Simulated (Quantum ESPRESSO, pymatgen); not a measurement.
# Which functional gets the lattice constants of MgB₂ right?

MgB₂ in the hexagonal space group P6/mmm; a = 3.082 Å and c = 3.515 Å, as measured (Physical Review, Serie 3. B - Condensed Matter 63, 2245221 (2001)). The cell and the atoms were relaxed at zero pressure with seven functionals in Quantum ESPRESSO.

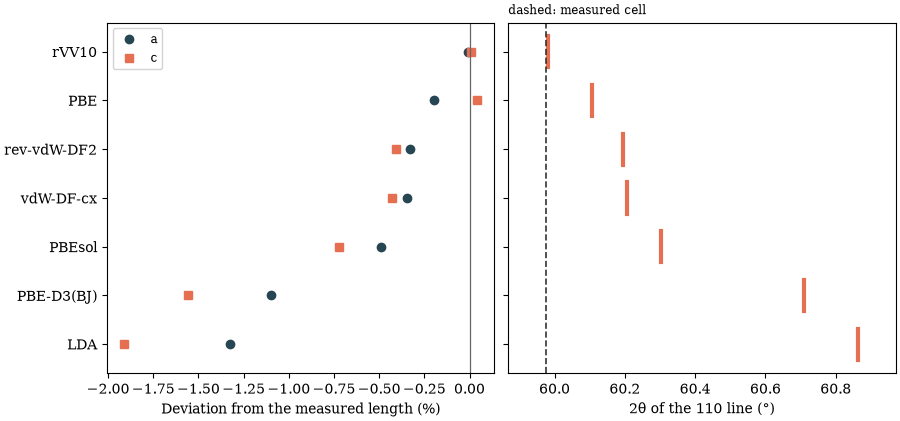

The volume deviates by −4.5 % with LDA, the smallest cell, to 0.0 % with rVV10, the largest. LDA, PBEsol and PBE follow in their usual order: LDA binds most strongly, PBE least. The dispersion correction in PBE-D3(BJ) makes the cell's volume 3.4 % smaller than with PBE alone, most of all along c. In a powder pattern that matters: with Cu Kα₁ radiation (1.5406 Å) the (110) line stands at 59.98° for the measured cell and between 59.98° and 60.86° for the computed ones. The computed cells leave out thermal expansion and zero-point motion, which usually make a real cell slightly larger; the temperature of the measurement isn't recorded.

| functional | a (Å) | c (Å) | volume (%) |
| --- | --- | --- | --- |
| measured | 3.082 | 3.515 |  |
| LDA | 3.041 | 3.448 | −4.5 |
| PBE-D3(BJ) | 3.049 | 3.460 | −3.7 |
| PBEsol | 3.067 | 3.489 | −1.7 |
| vdW-DF-cx | 3.072 | 3.499 | −1.1 |
| rev-vdW-DF2 | 3.072 | 3.500 | −1.1 |
| PBE | 3.076 | 3.516 | −0.4 |
| rVV10 | 3.082 | 3.515 | 0.0 |

What the underlying runs cost (MgB2), on shared hosts:

| program | run | level | atoms | k-mesh | cutoff | hardware | wall time |
| --- | --- | --- | --- | --- | --- | --- | --- |
| pymatgen | X-ray powder pattern | – | – | – | – | 3 threads of Intel Xeon at 2.80GHz (Skylake/Cascade Lake) | 4.3 s |
| Quantum ESPRESSO's pw.x | cell relaxation | PBE | 3 | 12×12×9 | 544.2 eV | 4 MPI ranks of Arm Neoverse V1 | 17 s |
| Quantum ESPRESSO's pw.x | cell relaxation | PBEsol | 3 | 12×12×9 | 544.2 eV | 4 MPI ranks of Arm Neoverse V1 | 19 s |
| Quantum ESPRESSO's pw.x | cell relaxation | LDA | 3 | 12×12×9 | 544.2 eV | 4 MPI ranks of Arm Neoverse V1 | 20 s |
| Quantum ESPRESSO's pw.x | cell relaxation | PBE-D3(BJ) | 3 | 12×12×9 | 544.2 eV | 4 MPI ranks of Arm Neoverse V1 | 19 s |
| Quantum ESPRESSO's pw.x | cell relaxation | vdW-DF-cx | 3 | 12×12×9 | 544.2 eV | 4 MPI ranks of Arm Neoverse V1 | 39 s |
| Quantum ESPRESSO's pw.x | cell relaxation | rVV10 | 3 | 12×12×9 | 544.2 eV | 4 MPI ranks of Arm Neoverse V1 | 19 s |
| Quantum ESPRESSO's pw.x | cell relaxation | rev-vdW-DF2 | 3 | 12×12×9 | 544.2 eV | 4 MPI ranks of Arm Neoverse V1 | 38 s |

[This study's Quantum ESPRESSO runs used version 7.5.]
